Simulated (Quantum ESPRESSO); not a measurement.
# Resistivity of Ta from phonon scattering

Ta, cubic, space group Im3̄m (No. 229), with a = 3.278 Å. Computed with PBEsol in Quantum ESPRESSO: phonons by linear response on 4 × 4 × 4 wavevectors and couplings interpolated to a 32 × 32 × 32 mesh.

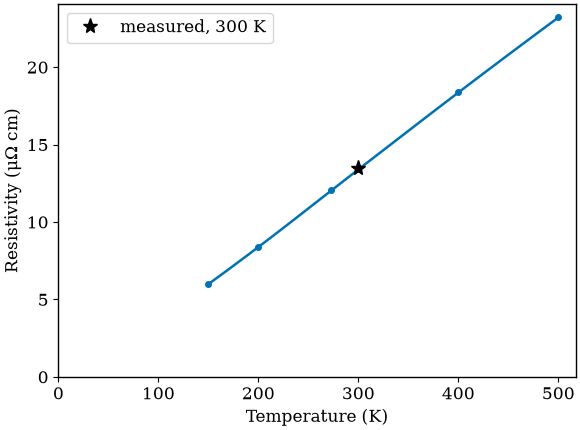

At 300 K scattering by phonons gives 13.4 μΩ cm. The measured value is 13.5 μΩ cm. Above room temperature the resistivity rises as T to the power 1.08, almost in proportion to T. Impurities, defects and surfaces, which add to the resistivity of a real sample, are left out.

Spin–orbit coupling is left out; with Ta in the crystal it can change these values noticeably.

Wall times in the study that this comes from, which may hold more runs than are used here (PBEsol, Ta, 1 atom, cutoff 789.1 eV), all on 8 MPI ranks of Arm Neoverse N1, shared host:

| program | run | k-mesh | q-mesh | fine q-mesh | dense mesh | wall time |
| --- | --- | --- | --- | --- | --- | --- |
| Quantum ESPRESSO's pw.x | SCF | 12×12×12 | – | – | – | 2.8 s |
| Quantum ESPRESSO's ph.x | phonons by linear response | 12×12×12 | 4×4×4 | – | – | 8.9 min |
| Quantum ESPRESSO's epw.x | resistivity from the Boltzmann equation | 8×8×8 | 4×4×4 | 16×16×16 | 32×32×32 | 21 min |

Each time is that of one step. Some steps read the files of earlier runs, which need not all be listed here.

[This study's Quantum ESPRESSO runs used version 7.5.]
